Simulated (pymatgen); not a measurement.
# Li₄B₂O₅ in two crystal structures

Li₄B₂O₅ is shown here in two structures: triclinic P1̄ with a = 4.879 Å, b = 7.021 Å, c = 7.065 Å, α = 60.5°, β = 70.2° and γ = 75.0°, and monoclinic C2/c with a = 9.660 Å, b = 7.178 Å, c = 6.057 Å and β = 108.8°; both cells were computed by DFT. Both X-ray powder patterns were calculated from the crystal structure from 0° to 35° for Co Kα radiation (1.7903 Å) (kinematic theory, neutral, spherical atoms, the atoms at rest). Lines under 0.5 % of the strongest are left out.

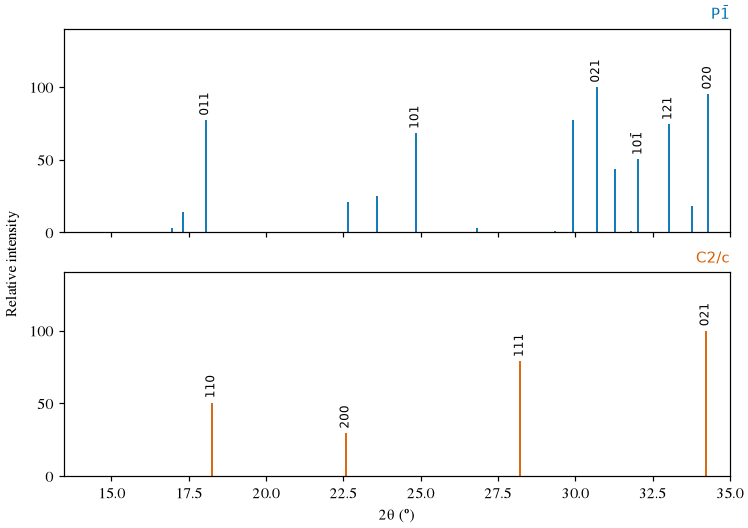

A line at 30.69° (100 %) points to P1̄: C2/c has none within 0.6° of it. A line at 28.21° (79 %) points to C2/c: P1̄ has none within 0.6° of it. Both take about 8.9 Å³ an atom, so the density would hardly tell them apart. The simulation doesn't tell which of the two is stable.

Run times and hardware (pymatgen, X-ray powder pattern, Li4B2O5): 2 runs, 1.2 s each, on 1 thread of Arm Neoverse V2, shared host.
